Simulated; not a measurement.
# Phonon branches of Rb

Rb (space group Cmcm, No. 63); a = 5.006 Å, b = 8.698 Å and c = 7.956 Å. Frequencies computed with PBEsol by density-functional perturbation theory on 2 × 2 × 2 wavevectors (a plane-wave cutoff of 420 eV and 8 × 8 × 6 k-points), at the computed lattice constants. The density of states is smoothed a little.

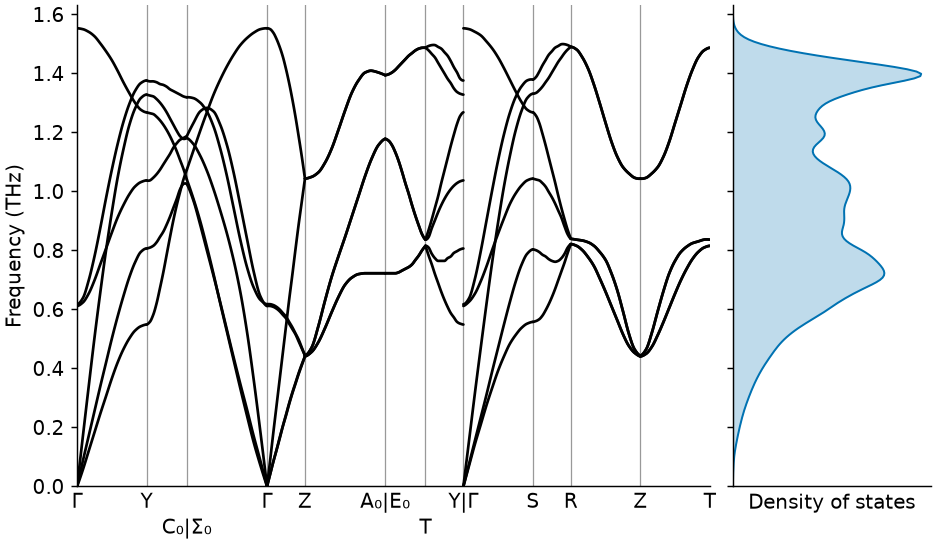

On the lines shown the spectrum ends at 1.55 THz, at Γ. Along Γ–Z, for example, the two lowest branches coincide: they are the transverse acoustic pair, which reaches 0.44 THz at Z. With these modes the heat capacity at 300 K is 100 % of the Dulong–Petit value. The zero-point energy comes to 6.0 meV per atom.

Rb normally takes another structure (Im3̄m).

The underlying crystal structure is not the ambient form of Rb, or its cell was measured under non-ambient conditions.

Measured cost: 2 min on 2 threads of Intel Xeon Platinum 8488C (Sapphire Rapids), shared host (DFPT phonons, PBEsol, Rb, 2 atoms, k-mesh 8×8×6, cutoff 420 eV, q-mesh 2×2×2).
